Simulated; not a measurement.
# Geometry relaxation of SiN2H4O (part 1 of 2)

System: SiN2H4O.
Method: RKS PBE0-D4/def2-TZVP.

Figures and captions count atoms from 1; the log counts them from 0 in places.

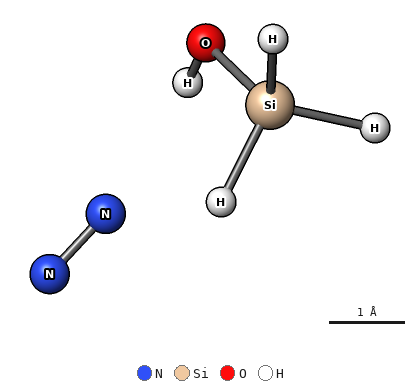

**Figure 1.** The structure as given in the input (ball-and-stick view, seen at a tilt). Bond lengths as drawn: H–O 0.97 Å, H–Si 1.50 to 1.51 Å, N–N 1.11 Å and O–Si 1.68 Å.

## Input
```yaml
crystal:
  periodic: [false, false, false]
  atoms:
    - {symbol: N, position_ang: [-0.847210, -0.900648, -3.073034]}
    - {symbol: N, position_ang: [-0.674996, -1.243062, -2.029932]}
    - {symbol: Si, position_ang: [0.220423, 0.697264, 1.036655]}
    - {symbol: O, position_ang: [0.872920, -0.771156, 0.546146]}
    - {symbol: H, position_ang: [-0.941257, 0.535451, 1.986946]}
    - {symbol: H, position_ang: [1.322807, 1.433268, 1.736213]}
    - {symbol: H, position_ang: [-0.262258, 1.522913, -0.133554]}
    - {symbol: H, position_ang: [0.309670, -1.274029, -0.069540]}
basis:
  gaussian: {orbitals: def2-TZVP}
hamiltonian: {xc: pbe0, dispersion: d4}
relax: {f_tol: 0.005, max_steps: 200}
```

Run as:
```bash
dft run in.yaml --threads 4 --pin off --events-out ev --progress --plain --max-ram 9574MiB
```

## The program's output
```
Functional definition: PBE0
  name "PBE0"
  cite "Adamo & Barone, J. Chem. Phys. 110, 6158 (1999) doi:10.1063/1.478522"
  cite "Perdew, Burke & Ernzerhof, Phys. Rev. Lett. 77, 3865 (1996) doi:10.1103/PhysRevLett.77.3865"
  parent pbe
  parameter a = 0.25
  parameter kappa = 0.804
  parameter beta = 0.06672455060314922
  exchange = (1 - a)*pbe_x(kappa = kappa, mu = beta*pi^2/3) + a*exact_x
  correlation = pbe_c(beta = beta)
905 factors; their error is unknown
mean field evaluation 1: about -12959.6642 eV, gradient 5.4e1 eV
mean field evaluation 2: about -12951.3946 eV, gradient 8.5e1 eV
mean field evaluation 4: about -12964.3232 eV, gradient 2.3e0 eV
mean field evaluation 8: about -12964.3323 eV, gradient 2.2e-1 eV
mean field evaluation 16: about -12964.3847 eV, gradient 4.0e-5 eV
mean field -12964.38471258 eV, -476.4323506117 hartree, gradient 4.0e-5 eV, S^2 0.000000; 0 other end points of the search recorded, 0 dependent functions left out
the calculation of the forces begins
reference -12964.38474361 eV, -476.4323517519 hartree; 20, 20 occupied and 134, 134 virtual orbitals, 905 factors
relax step   1: F+E_penalty+E_count = -12964.47166427 eV  Δ(F+E_penalty+E_count) = +0.000e0 eV  max|allowed force component| = 3.186e0 eV/Å  Δτ_max = 0.0000 Å  (27 SCF iters, accepted)
these checks for a lower state are left out or cut short: starts, cluster_reference, orbital_swaps, neighbouring_geometries, increment
905 factors; their error is unknown
mean field -12964.46138479 eV, -476.4351682633 hartree, gradient 2.7e-5 eV, S^2 0.000000; 0 other end points of the search recorded, 0 dependent functions left out
[... from here on the field's lines of each further geometry are left out, up to the last ...]
relax step   2: F+E_penalty+E_count = -12964.54376272 eV  Δ(F+E_penalty+E_count) = -7.210e-2 eV  max|allowed force component| = 4.327e-1 eV/Å  Δτ_max = 0.1642 Å  (31 SCF iters, accepted)
relax step   3: F+E_penalty+E_count = -12964.48644062 eV  Δ(F+E_penalty+E_count) = +5.732e-2 eV  max|allowed force component| = 4.045e0 eV/Å  Δτ_max = 0.1563 Å  (36 SCF iters, rejected (line search))
relax step   4: F+E_penalty+E_count = -12964.54762648 eV  Δ(F+E_penalty+E_count) = -3.864e-3 eV  max|allowed force component| = 8.935e-1 eV/Å  Δτ_max = 0.0765 Å  (36 SCF iters, accepted)
relax step   5: F+E_penalty+E_count = -12964.55016579 eV  Δ(F+E_penalty+E_count) = -2.539e-3 eV  max|allowed force component| = 5.566e-1 eV/Å  Δτ_max = 0.0535 Å  (30 SCF iters, accepted)
relax step   6: F+E_penalty+E_count = -12964.55201234 eV  Δ(F+E_penalty+E_count) = -1.847e-3 eV  max|allowed force component| = 1.812e-1 eV/Å  Δτ_max = 0.1500 Å  (36 SCF iters, accepted)
relax step   7: F+E_penalty+E_count = -12964.55365716 eV  Δ(F+E_penalty+E_count) = -1.645e-3 eV  max|allowed force component| = 1.201e-1 eV/Å  Δτ_max = 0.0657 Å  (29 SCF iters, accepted)
relax step   8: F+E_penalty+E_count = -12964.55374261 eV  Δ(F+E_penalty+E_count) = -8.545e-5 eV  max|allowed force component| = 1.181e-1 eV/Å  Δτ_max = 0.0013 Å  (32 SCF iters, accepted)
relax step   9: F+E_penalty+E_count = -12964.55595237 eV  Δ(F+E_penalty+E_count) = -2.210e-3 eV  max|allowed force component| = 2.774e-1 eV/Å  Δτ_max = 0.0828 Å  (31 SCF iters, accepted)
relax step  10: F+E_penalty+E_count = -12964.55620265 eV  Δ(F+E_penalty+E_count) = -2.503e-4 eV  max|allowed force component| = 3.197e-1 eV/Å  Δτ_max = 0.0263 Å  (31 SCF iters, accepted)
relax step  11: F+E_penalty+E_count = -12964.55703314 eV  Δ(F+E_penalty+E_count) = -8.305e-4 eV  max|allowed force component| = 2.193e-2 eV/Å  Δτ_max = 0.0293 Å  (31 SCF iters, accepted)
relax step  12: F+E_penalty+E_count = -12964.55677246 eV  Δ(F+E_penalty+E_count) = +2.607e-4 eV  max|allowed force component| = 4.654e-1 eV/Å  Δτ_max = 0.0638 Å  (29 SCF iters, rejected (line search))
relax step  13: F+E_penalty+E_count = -12964.55734247 eV  Δ(F+E_penalty+E_count) = -3.093e-4 eV  max|allowed force component| = 9.527e-2 eV/Å  Δτ_max = 0.0311 Å  (31 SCF iters, accepted)
relax step  14: F+E_penalty+E_count = -12964.55712101 eV  Δ(F+E_penalty+E_count) = +2.215e-4 eV  max|allowed force component| = 4.490e-1 eV/Å  Δτ_max = 0.0641 Å  (29 SCF iters, rejected (line search))
relax step  15: F+E_penalty+E_count = -12964.55766953 eV  Δ(F+E_penalty+E_count) = -3.271e-4 eV  max|allowed force component| = 9.886e-2 eV/Å  Δτ_max = 0.0313 Å  (30 SCF iters, accepted)
relax step  16: F+E_penalty+E_count = -12964.55795986 eV  Δ(F+E_penalty+E_count) = -2.903e-4 eV  max|allowed force component| = 2.259e-1 eV/Å  Δτ_max = 0.0484 Å  (30 SCF iters, accepted)
relax step  17: F+E_penalty+E_count = -12964.55819098 eV  Δ(F+E_penalty+E_count) = -2.311e-4 eV  max|allowed force component| = 1.494e-1 eV/Å  Δτ_max = 0.0169 Å  (31 SCF iters, accepted)
relax step  18: F+E_penalty+E_count = -12964.55874662 eV  Δ(F+E_penalty+E_count) = -5.556e-4 eV  max|allowed force component| = 1.877e-2 eV/Å  Δτ_max = 0.0645 Å  (30 SCF iters, accepted)
relax step  19: F+E_penalty+E_count = -12964.55874448 eV  Δ(F+E_penalty+E_count) = +2.135e-6 eV  max|allowed force component| = 3.145e-1 eV/Å  Δτ_max = 0.0895 Å  (30 SCF iters, rejected (line search))
relax step  20: F+E_penalty+E_count = -12964.55644954 eV  Δ(F+E_penalty+E_count) = +2.297e-3 eV  max|allowed force component| = 1.431e-1 eV/Å  Δτ_max = 0.0448 Å  (30 SCF iters, rejected (line search))
relax step  21: F+E_penalty+E_count = -12964.55903243 eV  Δ(F+E_penalty+E_count) = -2.858e-4 eV  max|allowed force component| = 3.168e-2 eV/Å  Δτ_max = 0.0221 Å  (31 SCF iters, accepted)
relax step  22: F+E_penalty+E_count = -12964.55921674 eV  Δ(F+E_penalty+E_count) = -1.843e-4 eV  max|allowed force component| = 2.791e-1 eV/Å  Δτ_max = 0.0835 Å  (29 SCF iters, accepted)
relax step  23: F+E_penalty+E_count = -12964.55957970 eV  Δ(F+E_penalty+E_count) = -3.630e-4 eV  max|allowed force component| = 7.914e-2 eV/Å  Δτ_max = 0.0054 Å  (32 SCF iters, accepted)
relax step  24: F+E_penalty+E_count = -12964.55969463 eV  Δ(F+E_penalty+E_count) = -1.149e-4 eV  max|allowed force component| = 1.241e-2 eV/Å  Δτ_max = 0.0135 Å  (32 SCF iters, accepted)
relax step  25: F+E_penalty+E_count = -12964.55988549 eV  Δ(F+E_penalty+E_count) = -1.909e-4 eV  max|allowed force component| = 2.582e-2 eV/Å  Δτ_max = 0.0421 Å  (31 SCF iters, accepted)
relax step  26: F+E_penalty+E_count = -12964.55727180 eV  Δ(F+E_penalty+E_count) = +2.614e-3 eV  max|allowed force component| = 6.894e-1 eV/Å  Δτ_max = 0.1342 Å  (29 SCF iters, rejected (line search))
relax step  27: F+E_penalty+E_count = -12964.55989022 eV  Δ(F+E_penalty+E_count) = -4.732e-6 eV  max|allowed force component| = 2.572e-2 eV/Å  Δτ_max = 0.0011 Å  (33 SCF iters, accepted)
relax step  28: F+E_penalty+E_count = -12964.56004375 eV  Δ(F+E_penalty+E_count) = -1.535e-4 eV  max|allowed force component| = 7.552e-2 eV/Å  Δτ_max = 0.0589 Å  (30 SCF iters, accepted)
relax step  29: F+E_penalty+E_count = -12964.56009008 eV  Δ(F+E_penalty+E_count) = -4.632e-5 eV  max|allowed force component| = 1.086e-1 eV/Å  Δτ_max = 0.0261 Å  (30 SCF iters, accepted)
relax step  30: F+E_penalty+E_count = -12964.56015648 eV  Δ(F+E_penalty+E_count) = -6.641e-5 eV  max|allowed force component| = 4.674e-2 eV/Å  Δτ_max = 0.0035 Å  (32 SCF iters, accepted)
relax step  31: F+E_penalty+E_count = -12964.56020324 eV  Δ(F+E_penalty+E_count) = -4.675e-5 eV  max|allowed force component| = 5.102e-3 eV/Å  Δτ_max = 0.0093 Å  (32 SCF iters, accepted)
relax step  32: F+E_penalty+E_count = -12964.56024111 eV  Δ(F+E_penalty+E_count) = -3.787e-5 eV  max|allowed force component| = 1.077e-2 eV/Å  Δτ_max = 0.0178 Å  (31 SCF iters, accepted)
relax step  33: F+E_penalty+E_count = -12964.56021857 eV  Δ(F+E_penalty+E_count) = +2.254e-5 eV  max|allowed force component| = 1.160e-1 eV/Å  Δτ_max = 0.0395 Å  (29 SCF iters, rejected (line search))
relax step  34: F+E_penalty+E_count = -12964.56027633 eV  Δ(F+E_penalty+E_count) = -3.522e-5 eV  max|allowed force component| = 3.611e-2 eV/Å  Δτ_max = 0.0190 Å  (31 SCF iters, accepted)
relax step  35: F+E_penalty+E_count = -12964.56028937 eV  Δ(F+E_penalty+E_count) = -1.305e-5 eV  max|allowed force component| = 5.749e-2 eV/Å  Δτ_max = 0.0192 Å  (31 SCF iters, accepted)
relax step  36: F+E_penalty+E_count = -12964.56030680 eV  Δ(F+E_penalty+E_count) = -1.743e-5 eV  max|allowed force component| = 3.543e-2 eV/Å  Δτ_max = 0.0057 Å  (32 SCF iters, accepted)
relax step  37: F+E_penalty+E_count = -12964.56032571 eV  Δ(F+E_penalty+E_count) = -1.891e-5 eV  max|allowed force component| = 6.507e-3 eV/Å  Δτ_max = 0.0057 Å  (32 SCF iters, accepted)
relax step  38: F+E_penalty+E_count = -12964.56034446 eV  Δ(F+E_penalty+E_count) = -1.875e-5 eV  max|allowed force component| = 2.517e-3 eV/Å  Δτ_max = 0.0165 Å  (31 SCF iters, accepted)
relax step  39: F+E_penalty+E_count = -12964.56035285 eV  Δ(F+E_penalty+E_count) = -8.394e-6 eV  max|allowed force component| = 3.014e-2 eV/Å  Δτ_max = 0.0266 Å  (30 SCF iters, accepted)
relax step  40: F+E_penalty+E_count = -12964.56035883 eV  Δ(F+E_penalty+E_count) = -5.974e-6 eV  max|allowed force component| = 5.231e-3 eV/Å  Δτ_max = 0.0024 Å  (32 SCF iters, accepted)
relax step  41: F+E_penalty+E_count = -12964.56036077 eV  Δ(F+E_penalty+E_count) = -1.942e-6 eV  max|allowed force component| = 2.765e-3 eV/Å  Δτ_max = 0.0048 Å  (31 SCF iters, accepted)
relax step  42: F+E_penalty+E_count = -12964.56036245 eV  Δ(F+E_penalty+E_count) = -1.682e-6 eV  max|allowed force component| = 2.143e-3 eV/Å  Δτ_max = 0.0059 Å  (32 SCF iters, accepted)
the calculation of the forces begins
reference -12964.48181609 eV, -476.4359190999 hartree; 20, 20 occupied and 134, 134 virtual orbitals, 905 factors
relax step  43: F+E_penalty+E_count = -12964.56036302 eV  Δ(F+E_penalty+E_count) = -5.690e-7 eV  max|allowed force component| = 1.558e-3 eV/Å  Δτ_max = 0.0054 Å  (32 SCF iters, accepted)
905 factors; their error is unknown
mean field evaluation 320: about -12964.4818 eV, gradient 1.9e-5 eV
```

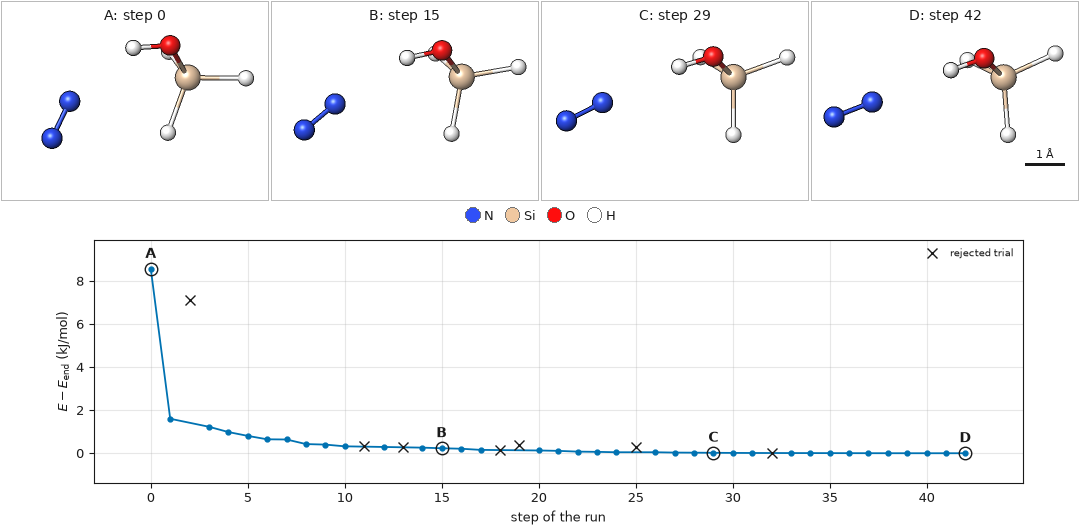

**Figure 2.** Frames of the relaxation (ball-and-stick view, seen at a tilt) above the curves, on which the letters mark them (the first geometry is step 0 here and step 1 in the log).

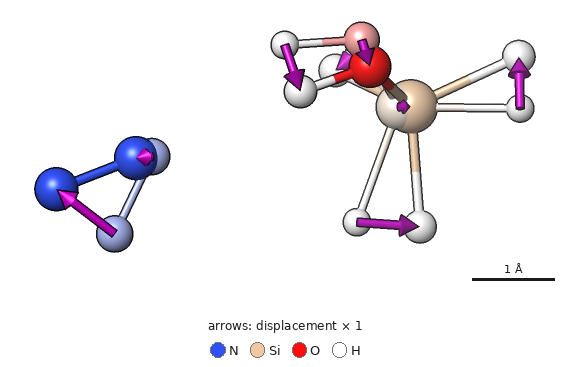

**Figure 3.** Start (faint) and end (solid) with the displacements as pink arrows, at true length (ball-and-stick view, seen at a tilt). The two geometries are laid on each other by the best rigid fit. The largest move after the best rigid fit is that of N1, 0.91 Å. By element the largest moves are N 0.91 Å, H 0.79 Å, O 0.35 Å, Si 0.17 Å. Among the contacts that change: Si3–O4 1.680 → 1.645 Å, N1–N2 1.111 → 1.089 Å, Si3–H5 1.510 → 1.490 Å, Si3–H6 1.499 → 1.481 Å. Among the angles that change: Si3–O4–H8 114.3° → 117.6°. The energy falls by 8.56 kJ/mol in 42 geometry steps. The largest force component goes from 3.2 to 0.0016 eV/Å. The line search rejected the trial steps at points 2, 11, 13, 18, 19, 25, 32 (counted from 0) and went back. (Atoms are counted from 1 in the order of the input.)

Run time: the PBE0-D4/def2-TZVP relaxation behind this (8 atoms in its input) needed 63 s of wall time on 4 threads of Arm Neoverse V1. The host was shared with other jobs. The program was a development build.
